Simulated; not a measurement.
**BN: a line through a two-coordinate scan**

How does the energy of BN (P6_3mc, No. 186; 4 atoms in the cell) vary with strain +e along z and -e/2 along x and y, at strain +e along x and -e along y = 2.33 %?

Program: an electronic-structure code. Level of theory: DFT LDA, scalar-relativistic, plane waves, PAW. These are calculated values, not measurements.

19 further runs of the same task are left out: 19 set aside as unsound or not needed.

## 1. The system as given

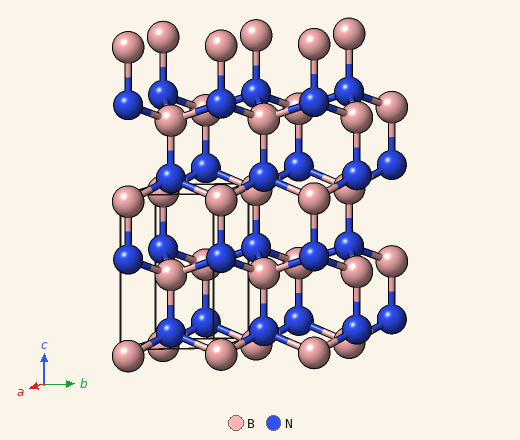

The starting structure, seen slightly off an axis (boron pink, nitrogen blue). 2×3×2 cells are drawn. Atoms on the faces are drawn again on the opposite ones.

As a file:

```
CELL_PARAMETERS angstrom
2.52333 0.00000 0.00000
-1.26166 2.18527 0.00000
0.00000 0.00000 4.17522
ATOMIC_POSITIONS crystal
B 0.66667 0.33333 0.99971
B 0.33333 0.66667 0.49971
N 0.66667 0.33333 0.62529
N 0.33333 0.66667 0.12529
```

It goes back to an entry of the Materials Project, which need not be the stable form.

This cell was relaxed beforehand with the same method: volume 5.76 Å³/atom, gap on the mesh 4.93 eV.

## 2. What is varied

The energy is mapped over two homogeneous strains (x along [1 0 0], y along [1 2 0], z along [0 0 1] of the conventional cell).

The axes are (1) strain +e along x and -e along y: 7 values from −7.00 %; (2) strain +e along z and -e/2 along x and y: 7 values from −4.00 %.

Relaxed at each point: the atoms inside the fixed cell. Energies count from the relaxed crystal. Points are written as (first, second).

## 3. Point (2.33 %, −2.67 %)

Contents of input.yaml:

```yaml
crystal:
  lattice:
    - [2.6158073781, 0.0, 0.0]
    - [-1.3079036891, 2.1635222613, 0.0]
    - [0.0, 0.0, 4.0637367949]
  atoms:
    - { symbol: B, position: [0.6666666667, 0.3333333333, 0.999708731] }
    - { symbol: B, position: [0.3333333333, 0.6666666667, 0.499708731] }
    - { symbol: "N", position: [0.6666666667, 0.3333333333, 0.625291269] }
    - { symbol: "N", position: [0.3333333333, 0.6666666667, 0.125291269] }
basis:
  ecutwfc: 520.0
kpoints:
  mp_grid: { grid: [12, 12, 6] }
hamiltonian:
  xc: lda
  pseudopotentials: { kind: paw }
scf:
  occupations: { method: gaussian, width: 0.05 }
output:
  forces: true
  stress: true
  eigenvalues: true
relax:
  adjacent_minimum: "off"
  f_tol: 0.01
  max_steps: 30
```

Launch:

```bash
$ dft run input.yaml --threads 1 --pin off --max-ram 2048MiB --backend cpu --events-out ev --progress --plain --runs-dir out
```

What it wrote (excerpt; [...] marks lines left out):

```text
Warning: output.stress: scf.convergence.dr2_threshold = 1e-7 eV (the SCF's general default) is looser than the 4e-10 eV advised for a printed stress (1e-10 eV for each atom of the cell: 4). What an SCF threshold leaves in a stress goes as its square root, and in the free energy as the [...]
Warning: RAYON_NUM_THREADS=1 ignored (pool sized by the plan → 1); use --threads N
[...]
Pseudopotentials: kind: paw
Pseudopotential: B, paw, valence charge 3, recommended cutoff 420 eV (normal), B.paw
Pseudopotential: N, paw, valence charge 5, recommended cutoff 420 eV (normal), N.paw
Functional definition: SPW92
[...]
Crystal: 4 atoms, lattice volume = 22.998 Å³
Basis set: ecut = 520 eV, 611 PW (Γ)
Bands: 12, of which v1, the nominal top of the filled ones, is band 8 counted from 1 (7 counted from 0)
Symmetry: 4 space group operations
Space group: Cmc21 (ITA 36), of the structure as read, at distance tolerance 2.8e-5 Å
k-points: 172 of 864 (time reversal used)
[...]
SCF iter   1: F=—  HF=-1052.745589 eV  |F-HF|=—  |Δ(HF+E_count)|=         —  Δρ=9.88e-3  dr2=1.67e-2  ethr=1.77e-3  ⟨swp⟩=5.8  Hψ=11411  notcnv=0
[...]
relax step   1: F+E_penalty+E_count = -1052.74022648 eV  Δ(F+E_penalty+E_count) = +0.000e0 eV  max|allowed force component| = 2.544e-1 eV/Å  Δτ_max = 0.0000 Å  (6 SCF iters, dr2 threshold 2.50e-6 eV, accepted)
[...]
relax step   3: F+E_penalty+E_count = -1052.74346965 eV  Δ(F+E_penalty+E_count) = -1.167e-3 eV  max|allowed force component| = 1.887e-3 eV/Å  Δτ_max = 0.0053 Å  (4 SCF iters, dr2 threshold 1.38e-6 eV, accepted)
[...]
relax step   4: F+E_penalty+E_count = -1052.74346975 eV  Δ(F+E_penalty+E_count) = -1.080e-7 eV  max|allowed force component| = 1.907e-3 eV/Å  Δτ_max = 0.0000 Å  (2 SCF iters, accepted)
SCF converged after 2 iterations
Free energy (F): -1052.743470 eV
[...]
E sigma→0 (E₀):  -1052.743470 eV
Fermi energy:    14.138567 eV
[...]
--- Forces (eV/Å), atoms counted from 1 ---
  atom   1  B     -0.00000000     0.00110789     0.00190987
  atom   2  B      0.00000000    -0.00110789     0.00190987
  atom   3  N      0.00000000    -0.00028861    -0.00190505
  atom   4  N     -0.00000000     0.00028861    -0.00190505
[...]
--- Stress (GPa, compression-positive) ---
      -29.935179      -0.000000       0.000000
       -0.000000       6.107726       0.000000
       -0.000000       0.000000      28.827328
  P = ⅓ Tr σ = 1.6666 GPa (16.666 kbar)
--- Band table (eV; the first three rows and the last of 172) ---
  k-point 0: bands = ["-9.0462", "-4.3391", "0.4435", "8.7859", "9.1882", "11.3326", "11.3635", "11.6408", "19.1822", "19.3724", "21.1069", "21.1941"]
[...]
--- Relaxed structure (4 steps of the walk, 4 accepted, 0 SCFs on fresh bases) ---
  F+E_penalty+E_count = -1052.74346975 eV   max|allowed force component| = 1.907e-3 eV/Å
  atoms:
    - { symbol: B, position: [0.6664226926813599, 0.3328453853627201, 1.0003759998581083] }
    - { symbol: B, position: [0.3335773073186398, 0.6671546146372799, 0.5003759998581081] }
    - { symbol: N, position: [0.6690310119982501, 0.3380620239965007, 0.6246240001418918] }
    - { symbol: N, position: [0.3309689880017496, 0.6619379760034994, 0.12462400014189179] }
```

It took 47 s on 1 thread of Arm Neoverse N1, shared host; peak memory 0.35 GiB.

Step by step:

```csv
step,E - E(step 1) (eV/cell),largest force component (eV/Å)
1,0.0000,0.2544
2,-0.0021,0.1487
3,-0.0032,0.0019
4,-0.0032,0.0019
```

Step 1 is the start.

Energy on the map's scale: 35 meV/atom.

## 4. The run at (2.33 %, −1.33 %)

input.yaml, as its differences from that of step 3:

```diff
@@ -2,5 +2,5 @@
   lattice:
-    - [2.6158073781, 0.0, 0.0]
-    - [-1.3079036891, 2.1635222613, 0.0]
-    - [0.0, 0.0, 4.0637367949]
+    - [2.5989010843, 0.0, 0.0]
+    - [-1.2994505422, 2.1488809814, 0.0]
+    - [0.0, 0.0, 4.1196846764]
   atoms:
```

Launch:

```bash
$ dft run input.yaml --threads 1 --pin off --max-ram 2048MiB --backend cpu --events-out ev --progress --plain --runs-dir out
```

What it wrote (excerpt; [...] marks lines left out):

```text
[...]
relax step   4: F+E_penalty+E_count = -1052.80138582 eV  Δ(F+E_penalty+E_count) = -7.156e-8 eV  max|allowed force component| = 2.720e-3 eV/Å  Δτ_max = 0.0000 Å  (2 SCF iters, accepted)
SCF converged after 2 iterations
Free energy (F): -1052.801386 eV
[...]
E sigma→0 (E₀):  -1052.801386 eV
Fermi energy:    14.099753 eV
[...]
--- Forces (eV/Å), atoms counted from 1 ---
  atom   1  B     -0.00000000     0.00271975     0.00077590
  atom   2  B      0.00000000    -0.00271975     0.00077590
  atom   3  N     -0.00000000     0.00187982    -0.00077851
  atom   4  N      0.00000000    -0.00187982    -0.00077851
[...]
--- Stress (GPa, compression-positive) ---
      -24.226442      -0.000000       0.000000
       -0.000000      12.850428      -0.000000
        0.000000      -0.000000      13.941732
  P = ⅓ Tr σ = 0.8552 GPa (8.552 kbar)
--- Band table (eV; the first three rows and the last of 172) ---
  k-point 0: bands = ["-9.0447", "-4.5265", "0.3747", "8.9499", "9.3675", "11.2928", "11.3401", "11.6691", "19.3654", "19.6061", "20.7344", "21.4659"]
[...]
--- Relaxed structure (4 steps of the walk, 4 accepted, 0 SCFs on fresh bases) ---
  F+E_penalty+E_count = -1052.80138582 eV   max|allowed force component| = 2.720e-3 eV/Å
  atoms:
    - { symbol: B, position: [0.6665549834504334, 0.333109966900867, 0.9999247448425087] }
    - { symbol: B, position: [0.3334450165495665, 0.6668900330991331, 0.4999247448425086] }
    - { symbol: N, position: [0.6690089708751422, 0.33801794175028455, 0.6250752551574915] }
    - { symbol: N, position: [0.33099102912485767, 0.6619820582497155, 0.12507525515749146] }
```

Run time: 47 s. Hardware: 1 thread of Arm Neoverse N1, shared host; peak memory 0.35 GiB.

On the map this point reads 20 meV/atom.

## 5. Grid point (2.33 %, 0.00 %)

input.yaml, as its differences from that of step 4:

```diff
@@ -2,5 +2,5 @@
   lattice:
-    - [2.5989010843, 0.0, 0.0]
-    - [-1.2994505422, 2.1488809814, 0.0]
-    - [0.0, 0.0, 4.1196846764]
+    - [2.582120957, 0.0, 0.0]
+    - [-1.2910604785, 2.1343489648, 0.0]
+    - [0.0, 0.0, 4.1752150364]
   atoms:
```

Launch:

```bash
$ dft run input.yaml --threads 1 --pin off --max-ram 2048MiB --backend cpu --events-out ev --progress --plain --runs-dir out
```

What it wrote (excerpt; [...] marks lines left out):

```text
Warning: output.stress: scf.convergence.dr2_threshold = 1e-7 eV (the SCF's general default) is looser than the 4e-10 eV advised for a printed stress (1e-10 eV for each atom of the cell: 4). What an SCF threshold leaves in a stress goes as its square root, and in the free energy as the [...]
Warning: RAYON_NUM_THREADS=1 ignored (pool sized by the plan → 1); use --threads N
[...]
Pseudopotentials: kind: paw
Pseudopotential: B, paw, valence charge 3, recommended cutoff 420 eV (normal), B.paw
Pseudopotential: N, paw, valence charge 5, recommended cutoff 420 eV (normal), N.paw
Functional definition: SPW92
[...]
Crystal: 4 atoms, lattice volume = 23.010 Å³
Basis set: ecut = 520 eV, 613 PW (Γ)
Bands: 12, of which v1, the nominal top of the filled ones, is band 8 counted from 1 (7 counted from 0)
Symmetry: 4 space group operations
Space group: Cmc21 (ITA 36), of the structure as read, at distance tolerance 2.8e-5 Å
k-points: 172 of 864 (time reversal used)
[...]
--- Forces (eV/Å), atoms counted from 1 ---
  atom   1  B      0.00000000     0.00490241    -0.00147291
  atom   2  B      0.00000000    -0.00490241    -0.00147291
  atom   3  N      0.00000000     0.00353392     0.00146223
  atom   4  N      0.00000000    -0.00353392     0.00146223
[...]
--- Stress (GPa, compression-positive) ---
      -18.212015       0.000000       0.000000
        0.000000      19.889215       0.000000
        0.000000       0.000000      -0.136142
  P = ⅓ Tr σ = 0.5137 GPa (5.137 kbar)
--- Band table (eV; the first three rows and the last of 172) ---
  k-point 0: bands = ["-9.0439", "-4.7087", "0.3173", "9.1136", "9.5471", "11.2233", "11.3531", "11.7033", "19.5578", "19.8398", "20.1532", "21.8403"]
[...]
--- Relaxed structure (4 steps of the walk, 4 accepted, 0 SCFs on fresh bases) ---
  F+E_penalty+E_count = -1052.81840941 eV   max|allowed force component| = 4.902e-3 eV/Å
  atoms:
    - { symbol: B, position: [0.666671703410062, 0.33334340682012387, 0.9996466287880547] }
    - { symbol: B, position: [0.333328296589938, 0.6666565931798761, 0.4996466287880547] }
    - { symbol: N, position: [0.669012699849393, 0.3380253996987861, 0.6253533712119453] }
    - { symbol: N, position: [0.3309873001506069, 0.6619746003012139, 0.12535337121194537] }
```

Wall time 46 s (1 thread of Arm Neoverse N1, shared host); peak memory 0.36 GiB.

Step by step:

```csv
step,E - E(step 1) (eV/cell),largest force component (eV/Å)
1,0.0000,0.2955
2,-0.0020,0.1679
3,-0.0030,0.0049
4,-0.0030,0.0049
```

Step 1 is the start.

On the map this point reads 16 meV/atom.

## 6. Grid point (2.33 %, 1.33 %)

input.yaml, as its differences from that of step 5:

```diff
@@ -2,5 +2,5 @@
   lattice:
-    - [2.582120957, 0.0, 0.0]
-    - [-1.2910604785, 2.1343489648, 0.0]
-    - [0.0, 0.0, 4.1752150364]
+    - [2.5653408296, 0.0, 0.0]
+    - [-1.2826704148, 2.1198169482, 0.0]
+    - [0.0, 0.0, 4.2307453964]
   atoms:
```

Launch:

```bash
$ dft run input.yaml --threads 1 --pin off --max-ram 2048MiB --backend cpu --events-out ev --progress --plain --runs-dir out
```

What it wrote (excerpt; [...] marks lines left out):

```text
Warning: output.stress: scf.convergence.dr2_threshold = 1e-7 eV (the SCF's general default) is looser than the 4e-10 eV advised for a printed stress (1e-10 eV for each atom of the cell: 4). What an SCF threshold leaves in a stress goes as its square root, and in the free energy as the [...]
Warning: RAYON_NUM_THREADS=1 ignored (pool sized by the plan → 1); use --threads N
[...]
Pseudopotentials: kind: paw
Pseudopotential: B, paw, valence charge 3, recommended cutoff 420 eV (normal), B.paw
Pseudopotential: N, paw, valence charge 5, recommended cutoff 420 eV (normal), N.paw
Functional definition: SPW92
[...]
Crystal: 4 atoms, lattice volume = 23.007 Å³
Basis set: ecut = 520 eV, 621 PW (Γ)
Bands: 12, of which v1, the nominal top of the filled ones, is band 8 counted from 1 (7 counted from 0)
Symmetry: 4 space group operations
Space group: Cmc21 (ITA 36), of the structure as read, at distance tolerance 2.8e-5 Å
k-points: 172 of 864 (time reversal used)
[...]
--- Forces (eV/Å), atoms counted from 1 ---
  atom   1  B      0.00000000     0.00573259    -0.00362615
  atom   2  B      0.00000000    -0.00573259    -0.00362615
  atom   3  N      0.00000000     0.00397301     0.00360254
  atom   4  N      0.00000000    -0.00397301     0.00360254
[...]
--- Stress (GPa, compression-positive) ---
      -11.849344       0.000000       0.000000
        0.000000      27.275698       0.000000
        0.000000       0.000000     -13.413308
  P = ⅓ Tr σ = 0.6710 GPa (6.710 kbar)
--- Band table (eV; the first three rows and the last of 172) ---
  k-point 0: bands = ["-9.0445", "-4.8880", "0.2705", "9.2767", "9.7276", "11.1555", "11.3698", "11.7427", "19.5357", "19.7616", "20.0774", "22.2300"]
[...]
--- Relaxed structure (4 steps of the walk, 4 accepted, 0 SCFs on fresh bases) ---
  F+E_penalty+E_count = -1052.79644188 eV   max|allowed force component| = 5.733e-3 eV/Å
  atoms:
    - { symbol: B, position: [0.6667950663718759, 0.3335901327437518, 0.999540313582775] }
    - { symbol: B, position: [0.333204933628124, 0.6664098672562482, 0.4995403135827748] }
    - { symbol: N, position: [0.6690338082730081, 0.338067616546016, 0.6254596864172253] }
    - { symbol: N, position: [0.33096619172699193, 0.6619323834539841, 0.12545968641722527] }
```

Run time: 47 s. Hardware: 1 thread of Arm Neoverse N1, shared host; peak memory 0.35 GiB.

Relaxation path:

```csv
step,energy from step 1 (eV/cell),largest force component (eV/Å)
1,0.0000,0.3169
2,-0.0022,0.1781
3,-0.0034,0.0057
4,-0.0034,0.0057
```

Step 1 is the start.

That is 22 meV/atom from the zero.

## 7. The run at (2.33 %, 2.67 %)

input.yaml, as its differences from that of step 6:

```diff
@@ -2,5 +2,5 @@
   lattice:
-    - [2.5653408296, 0.0, 0.0]
-    - [-1.2826704148, 2.1198169482, 0.0]
-    - [0.0, 0.0, 4.2307453964]
+    - [2.5484345358, 0.0, 0.0]
+    - [-1.2742172679, 2.1051756684, 0.0]
+    - [0.0, 0.0, 4.2866932779]
   atoms:
```

Launch:

```bash
$ dft run input.yaml --threads 1 --pin off --max-ram 2048MiB --backend cpu --events-out ev --progress --plain --runs-dir out
```

What it wrote (excerpt; [...] marks lines left out):

```text
[...]
relax step   4: F+E_penalty+E_count = -1052.73633240 eV  Δ(F+E_penalty+E_count) = -1.449e-7 eV  max|allowed force component| = 5.687e-3 eV/Å  Δτ_max = 0.0000 Å  (2 SCF iters, accepted)
SCF converged after 2 iterations
Free energy (F): -1052.736332 eV
[...]
E sigma→0 (E₀):  -1052.736332 eV
Fermi energy:    14.068967 eV
[...]
--- Forces (eV/Å), atoms counted from 1 ---
  atom   1  B      0.00000000     0.00568676    -0.00328614
  atom   2  B      0.00000000    -0.00568676    -0.00328614
  atom   3  N      0.00000000     0.00408045     0.00324711
  atom   4  N      0.00000000    -0.00408045     0.00324711
[...]
--- Stress (GPa, compression-positive) ---
       -5.081728       0.000000       0.000000
        0.000000      35.083562       0.000000
        0.000000       0.000000     -25.871657
  P = ⅓ Tr σ = 1.3767 GPa (13.767 kbar)
--- Band table (eV; the first three rows and the last of 172) ---
  k-point 0: bands = ["-9.0469", "-5.0671", "0.2339", "9.4397", "9.9086", "11.0890", "11.3892", "11.7865", "18.9056", "19.9782", "20.3221", "22.6369"]
[...]
--- Relaxed structure (4 steps of the walk, 4 accepted, 0 SCFs on fresh bases) ---
  F+E_penalty+E_count = -1052.73633240 eV   max|allowed force component| = 5.687e-3 eV/Å
  atoms:
    - { symbol: B, position: [0.6669273962957434, 0.33385479259148676, 0.9996039727195299] }
    - { symbol: B, position: [0.3330726037042565, 0.6661452074085131, 0.4996039727195301] }
    - { symbol: N, position: [0.669063248188568, 0.338126496377136, 0.62539602728047] }
    - { symbol: N, position: [0.33093675181143195, 0.661873503622864, 0.1253960272804701] }
```

Wall time 46 s (1 thread of Arm Neoverse N1, shared host); peak memory 0.36 GiB.

That is 37 meV/atom from the zero.

## 8. Point (2.33 %, 4.00 %)

input.yaml, as its differences from that of step 7:

```diff
@@ -2,5 +2,5 @@
   lattice:
-    - [2.5484345358, 0.0, 0.0]
-    - [-1.2742172679, 2.1051756684, 0.0]
-    - [0.0, 0.0, 4.2866932779]
+    - [2.5316544084, 0.0, 0.0]
+    - [-1.2658272042, 2.0906436518, 0.0]
+    - [0.0, 0.0, 4.3422236379]
   atoms:
```

Launch:

```bash
$ dft run input.yaml --threads 1 --pin off --max-ram 2048MiB --backend cpu --events-out ev --progress --plain --runs-dir out
```

What it wrote (excerpt; [...] marks lines left out):

```text
Warning: output.stress: scf.convergence.dr2_threshold = 1e-7 eV (the SCF's general default) is looser than the 4e-10 eV advised for a printed stress (1e-10 eV for each atom of the cell: 4). What an SCF threshold leaves in a stress goes as its square root, and in the free energy as the [...]
Warning: RAYON_NUM_THREADS=1 ignored (pool sized by the plan → 1); use --threads N
[...]
Pseudopotentials: kind: paw
Pseudopotential: B, paw, valence charge 3, recommended cutoff 420 eV (normal), B.paw
Pseudopotential: N, paw, valence charge 5, recommended cutoff 420 eV (normal), N.paw
Functional definition: SPW92
[...]
Crystal: 4 atoms, lattice volume = 22.982 Å³
Basis set: ecut = 520 eV, 631 PW (Γ)
Bands: 12, of which v1, the nominal top of the filled ones, is band 8 counted from 1 (7 counted from 0)
Symmetry: 4 space group operations
Space group: Cmc21 (ITA 36), of the structure as read, at distance tolerance 2.8e-5 Å
k-points: 172 of 864 (time reversal used)
[...]
--- Forces (eV/Å), atoms counted from 1 ---
  atom   1  B      0.00000000    -0.00028368    -0.00000213
  atom   2  B      0.00000000     0.00028368    -0.00000213
  atom   3  N      0.00000000    -0.00002498     0.00000703
  atom   4  N      0.00000000     0.00002498     0.00000703
[...]
--- Stress (GPa, compression-positive) ---
        2.016229       0.000000       0.000000
        0.000000      43.194839       0.000000
        0.000000       0.000000     -37.213486
  P = ⅓ Tr σ = 2.6659 GPa (26.659 kbar)
--- Band table (eV; the first three rows and the last of 172) ---
  k-point 0: bands = ["-9.0520", "-5.2443", "0.2078", "9.5971", "10.0869", "11.0258", "11.4081", "11.8337", "18.2828", "20.2061", "20.5710", "22.9735"]
[...]
--- Relaxed structure (5 steps of the walk, 5 accepted, 0 SCFs on fresh bases) ---
  F+E_penalty+E_count = -1052.64053468 eV   max|allowed force component| = 2.837e-4 eV/Å
  atoms:
    - { symbol: B, position: [0.6671020143576187, 0.33420402871523736, 0.9998456216998562] }
    - { symbol: B, position: [0.3328979856423812, 0.6657959712847625, 0.49984562169985614] }
    - { symbol: N, position: [0.6691063831859165, 0.33821276637183295, 0.6251543783001439] }
    - { symbol: N, position: [0.3308936168140834, 0.6617872336281669, 0.12515437830014392] }
```

Wall time 59 s (1 thread of Arm Neoverse N1, shared host); peak memory 0.36 GiB.

The steps of the relaxation:

| step | energy from step 1 (eV/cell) | largest force component (eV/Å) |
| --- | --- | --- |
| 1 | 0.0000 | 0.3611 |
| 2 | -0.0027 | 0.1998 |
| 3 | -0.0038 | 0.0914 |
| 4 | -0.0042 | 0.0002 |
| 5 | -0.0042 | 0.0003 |

Step 1 is the start.

That is 61 meV/atom from the zero.

## 9. What came out

| strain +e along z and -e/2 along x and y (%) | step | energy (meV/atom) | slope (meV/atom per %) | pressure (GPa) | band gap on the k-mesh (eV) |
| --- | --- | --- | --- | --- | --- |
| −4.00 | – | 60 | −22.6 | 2.91 | 5.14 |
| −2.67 | 3 | 35 | −14.7 | 1.67 | 5.00 |
| −1.33 | 4 | 20 | −6.9 | 0.85 | 4.86 |
| 0.00 | 5 | 16 | 0.5 | 0.51 | 4.75 |
| 1.33 | 6 | 22 | 7.7 | 0.67 | 4.65 |
| 2.67 | 7 | 37 | 14.7 | 1.38 | 4.57 |
| 4.00 | 8 | 61 | 21.3 | 2.67 | 4.50 |

Energies count from the relaxed crystal. Rows without a step come from runs not printed here or follow by symmetry. Slopes come from the forces (and the stress, where the cell changes), not from differences of energies.

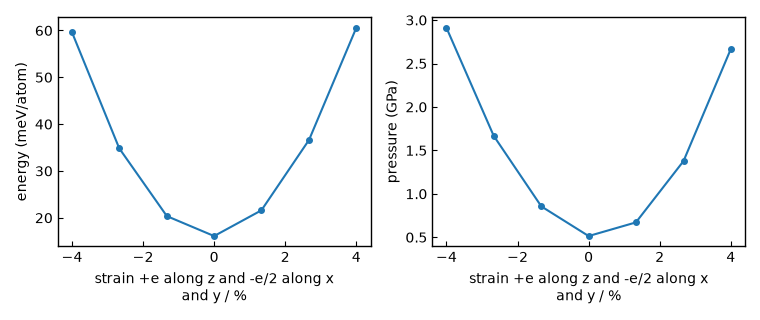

Energy and pressure along the line.

The lowest point of the line is at 0.00 %, 16 meV/atom from the zero. Energies and slopes round the minimum, fitted together, put the minimum at −0.093 %, with a curvature of about 5.5 meV/atom per %². Divided by the reference volume, that is a stiffness of about 1500 GPa for this pattern of strain. The highest point computed, at 4.00 %, lies 44 meV/atom above the lowest. This is one cut through a surface in two coordinates; the map's lowest point lies off it.

The gaps are Kohn-Sham values of a semilocal functional, not quasiparticle or optical gaps. Such gaps usually fall short of the measured ones.
